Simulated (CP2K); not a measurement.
**SiS (SMILES [Si-]#[S+]): B3LYP/cc-pVTZ**

What is the vertical ionisation energy of SiS at B3LYP/cc-pVTZ? 

The results are computed with CP2K 2026.2.

6 further runs of the same task are left out: 6 that didn't finish.

**Experimental background.**

NIST CCCBDB quotes, for the gas: dipole moment 1.73 D.

The results are compared with them further down.

## Step 1: The structure to begin with

The species is SiS (2 atoms), meant as a singlet with charge 0. As SMILES, `[Si-]#[S+]`. Geometry: the measured bond length.

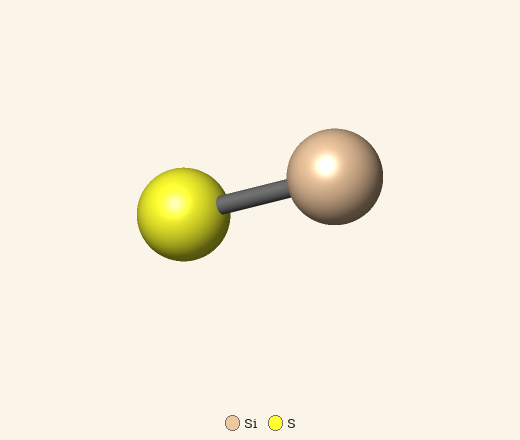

The structure, seen from a chosen angle (silicon light orange, sulfur yellow).

## Step 2: The energy at B3LYP/cc-pVTZ

File molecule.xyz:

```xyz
2

Si     0.000000     0.000000     0.000000
S      0.000000     0.000000     1.929321
```

File gas.inp:

```
&GLOBAL
  PROJECT_NAME gas
  RUN_TYPE ENERGY
  PRINT_LEVEL MEDIUM
&END

&FORCE_EVAL
  METHOD QS
  &DFT
    BASIS_SET_FILE_NAME ./cc_pvtz.basis
    POTENTIAL_FILE_NAME POTENTIAL
    CHARGE 0
    MULTIPLICITY 1
    # Quickstep
    &QS
      METHOD GAPW
      EPS_DEFAULT 1.0E-10
    &END
    &MGRID
      CUTOFF 280
      REL_CUTOFF 50
      NGRIDS 4
    &END
    &POISSON
      PERIODIC NONE
      POISSON_SOLVER MULTIPOLE
    &END
    &SCF
      SCF_GUESS ATOMIC
      EPS_SCF 1.0E-07
      MAX_SCF 150
      ADDED_MOS 10
      &DIAGONALIZATION
        ALGORITHM STANDARD
      &END
      &MIXING
        METHOD DIRECT_P_MIXING
        ALPHA 0.4
      &END
    &END
    &XC
      &XC_FUNCTIONAL
        &HYB_GGA_XC_B3LYP
        &END
      &END
      # exact exchange
      &HF
        FRACTION 0.2
        &SCREENING
          EPS_SCHWARZ 1.0E-10
          SCREEN_ON_INITIAL_P F
        &END
        &INTERACTION_POTENTIAL
          POTENTIAL_TYPE COULOMB
        &END
        &MEMORY
          MAX_MEMORY 1050
        &END
      &END
    &END
    # extra output
    &PRINT
      &MOMENTS
        PERIODIC F
        REFERENCE COM
        MAX_MOMENT 1
      &END
      &MO ON
        ENERGIES T
        OCCUPATION_NUMBERS T
        NDIGITS 6
        &EACH
          QS_SCF 0
        &END
        ADD_LAST NUMERIC
      &END
      &LOWDIN ON
      &END
      &HIRSHFELD OFF
      &END
    &END
  &END
  # structure
  &SUBSYS
    # vacuum box
    &CELL
      ABC [angstrom] 7 7 8.9
      PERIODIC NONE
    &END
    &TOPOLOGY
      COORD_FILE_NAME molecule.xyz
      COORD_FILE_FORMAT XYZ
      &CENTER_COORDINATES
      &END
    &END
    &KIND Si
      BASIS_SET cc-pVTZ
      POTENTIAL ALL
      LEBEDEV_GRID 194
      RADIAL_GRID 100
    &END
    &KIND S
      BASIS_SET cc-pVTZ
      POTENTIAL ALL
      LEBEDEV_GRID 194
      RADIAL_GRID 100
    &END
  &END
&END
```

Command:

```console
$ OMP_NUM_THREADS=1 cp2k.psmp -i gas.inp -o gas.out
```

Standard output:

```text
CP2K| version string:                                       CP2K version 2026.2
[...]
 GLOBAL| Method name                                                        CP2K
[...]
 GLOBAL| Run type                                                         ENERGY
[...]
 DFT| Spin restricted Kohn-Sham (RKS) calculation                            RKS
 DFT| Multiplicity                                                             1
[...]
 DFT| Charge                                                                   0
[...]
 FUNCTIONAL| HYB_GGA_XC_B3LYP:
[...]
 QS| Method:                                                                GAPW
[...]
 QS| Density cutoff [a.u.]:                                                140.0
[...]
 QS| Relative density cutoff [a.u.]:                                        25.0
[...]
                             - Atoms:                                          2
[...]
                             - Spherical basis functions:                     68
[...]
 Number of electrons:                                                         30
[...]
     1 P_Mix/Diag. 0.40E+00   18.8     0.86831342      -687.8666260503 -6.88E+02
[...]
    14 DIIS/Diag.  0.20E-07    0.6     0.00000005      -687.7584731853  4.55E-13
  *** SCF run converged in    14 steps ***
[...]
  Overlap energy of the core charge distribution:               0.00000012594340
  Self energy of the core charge distribution:               -297.60389937356763
  Core Hamiltonian energy:                                   -390.28667932370570
  Hartree energy:                                              44.99689193002563
  Exchange-correlation energy:                                 -6.24545849448246
  Hartree-Fock Exchange energy:                                -9.05982535359482
[...]
                     Mulliken Population Analysis
 #  Atom  Element  Kind  Atomic population                           Net charge
       1     Si       1         13.802770                              0.197230
       2     S        2         16.197230                             -0.197230
 # Total charge                             30.000000                  0.000000
[...]
  Dipole moment [Debye]
    X=  0.1458838E-09 Y=  0.1458158E-09 Z= -0.1723837E+01  Total=      1.7238375
 ENERGY| Total FORCE_EVAL ( QS ) energy [hartree]           -687.758473185294974
[...]
```

Run time: 28 s. Hardware: 1 thread of Arm Neoverse V2, shared host; peak memory 0.36 GiB.

## Step 3: The doublet cation, same level

File qs.inp:

```
&GLOBAL
    PROJECT_NAME qs
    RUN_TYPE ENERGY
    PRINT_LEVEL MEDIUM
&END GLOBAL

&FORCE_EVAL
    METHOD QS
    &DFT
        BASIS_SET_FILE_NAME ./cc_pvtz.basis
        POTENTIAL_FILE_NAME POTENTIAL
        CHARGE 1
        MULTIPLICITY 2
        LSD T
        # Quickstep
        &QS
            METHOD GAPW
            EPS_DEFAULT 1.0E-10
        &END QS
        # real-space grids
        &MGRID
            CUTOFF 280
            REL_CUTOFF 50
            NGRIDS 4
        &END MGRID
        # no periodic images
        &POISSON
            PERIODIC NONE
            POISSON_SOLVER MULTIPOLE
        &END POISSON
        # self-consistent field
        &SCF
            SCF_GUESS ATOMIC
            EPS_SCF 1.0E-07
            MAX_SCF 80
            ADDED_MOS 3
            &DIAGONALIZATION
                ALGORITHM STANDARD
            &END DIAGONALIZATION
            &MIXING
                METHOD DIRECT_P_MIXING
                ALPHA 0.4
            &END MIXING
        &END SCF
        # exchange and correlation
        &XC
            &XC_FUNCTIONAL
                &HYB_GGA_XC_B3LYP
                &END HYB_GGA_XC_B3LYP
            &END XC_FUNCTIONAL
            # exact exchange
            &HF
                FRACTION 0.2
                &SCREENING
                    EPS_SCHWARZ 1.0E-10
                &END SCREENING
                &MEMORY
                    MAX_MEMORY 1050
                &END MEMORY
            &END HF
        &END XC
        # extra output
        &PRINT
            &MOMENTS
                PERIODIC F
                REFERENCE COM
                MAX_MOMENT 1
            &END MOMENTS
            &MO ON
                ENERGIES T
                OCCUPATION_NUMBERS T
                NDIGITS 6
                &EACH
                    QS_SCF 0
                &END EACH
                ADD_LAST NUMERIC
            &END MO
            &LOWDIN ON
            &END LOWDIN
            &HIRSHFELD OFF
            &END HIRSHFELD
        &END PRINT
    &END DFT
    # structure
    &SUBSYS
        # box in angstrom
        &CELL
            ABC 7 7 8.9
            PERIODIC NONE
        &END CELL
        &COORD
            Si     0.000000     0.000000     0.000000
            S      0.000000     0.000000     1.929321
        &END COORD
        &TOPOLOGY
            &CENTER_COORDINATES
            &END CENTER_COORDINATES
        &END TOPOLOGY
        &KIND Si
            BASIS_SET cc-pVTZ
            POTENTIAL ALL
            LEBEDEV_GRID 194
            RADIAL_GRID 100
        &END KIND
        &KIND S
            BASIS_SET cc-pVTZ
            POTENTIAL ALL
            LEBEDEV_GRID 194
            RADIAL_GRID 100
        &END KIND
    &END SUBSYS
&END FORCE_EVAL
```

Command:

```console
$ OMP_NUM_THREADS=1 cp2k.psmp -i qs.inp -o qs.out
```

Standard output:

```text
CP2K| version string:                                       CP2K version 2026.2
[...]
 GLOBAL| Method name                                                        CP2K
[...]
 GLOBAL| Run type                                                         ENERGY
[...]
 DFT| Spin unrestricted (spin-polarized) Kohn-Sham calculation               UKS
 DFT| Multiplicity                                                             2
[...]
 DFT| Charge                                                                   1
[...]
 FUNCTIONAL| HYB_GGA_XC_B3LYP:
[...]
 QS| Method:                                                                GAPW
[...]
 QS| Density cutoff [a.u.]:                                                140.0
[...]
 QS| Relative density cutoff [a.u.]:                                        25.0
[...]
                             - Atoms:                                          2
[...]
                             - Spherical basis functions:                     68
[...]
 Number of electrons:                                                         15
[...]
     1 P_Mix/Diag. 0.40E+00   19.3     0.48264255      -674.1618597654 -6.74E+02
[...]
    24 DIIS/Diag.  0.57E-07    1.1     0.00000007      -687.3784193207  7.96E-13
  *** SCF run converged in    24 steps ***
[...]
  Overlap energy of the core charge distribution:               0.00000012594340
  Self energy of the core charge distribution:               -297.60389937356763
  Core Hamiltonian energy:                                   -390.55198138868059
  Hartree energy:                                              45.41746480166739
  Exchange-correlation energy:                                 -6.01516836717237
  Hartree-Fock Exchange energy:                                -9.00491060672465
[...]
  Ideal and single determinant S**2 :                    0.750000       0.756796
[...]
                     Mulliken Population Analysis
 #  Atom  Element  Kind  Atomic population (alpha,beta) Net charge  Spin moment
       1     Si       1         6.915651     6.325759     0.758590     0.589892
       2     S        2         8.084349     7.674241     0.241410     0.410108
 # Total charge and spin       15.000000    14.000000     1.000000     1.000000
[...]
  Dipole moment [Debye]
    X=  0.1861846E-08 Y=  0.1861791E-08 Z= -0.3533675E+01  Total=      3.5336750
 ENERGY| Total FORCE_EVAL ( QS ) energy [hartree]           -687.378419320707053
[...]
```

Wall time 47 s (1 thread of Arm Neoverse V2, shared host); peak memory 0.42 GiB.

## Step 4: Outcome

Level: B3LYP/cc-pVTZ.

| quantity | value |
| --- | --- |
| singlet SiS: total energy | -687.75847 Eh |
| singlet SiS: dipole moment | 1.72 D |
| singlet SiS: HOMO energy | -7.65 eV |
| singlet SiS: LUMO energy | -2.31 eV |
| singlet SiS: HOMO–LUMO gap | 5.34 eV |
| doublet cation: total energy | -687.37842 Eh |
| doublet cation: HOMO energy (highest over α and β) | -14.89 eV |
| doublet cation: LUMO energy (lowest over α and β) | -13.04 eV |
| doublet cation: ⟨S²⟩ | 0.757 |
| vertical ionisation energy (to the doublet cation) | 10.342 eV |

**Reading.** The vertical ionisation energy comes to 10.34 eV (238 kcal/mol). −ε(HOMO) before ionisation, 7.65 eV, is 2.69 eV below this ionisation energy. At B3LYP/cc-pVTZ: The measured dipole moment is 1.73 D (NIST CCCBDB); the computed value is within 0.01 D.
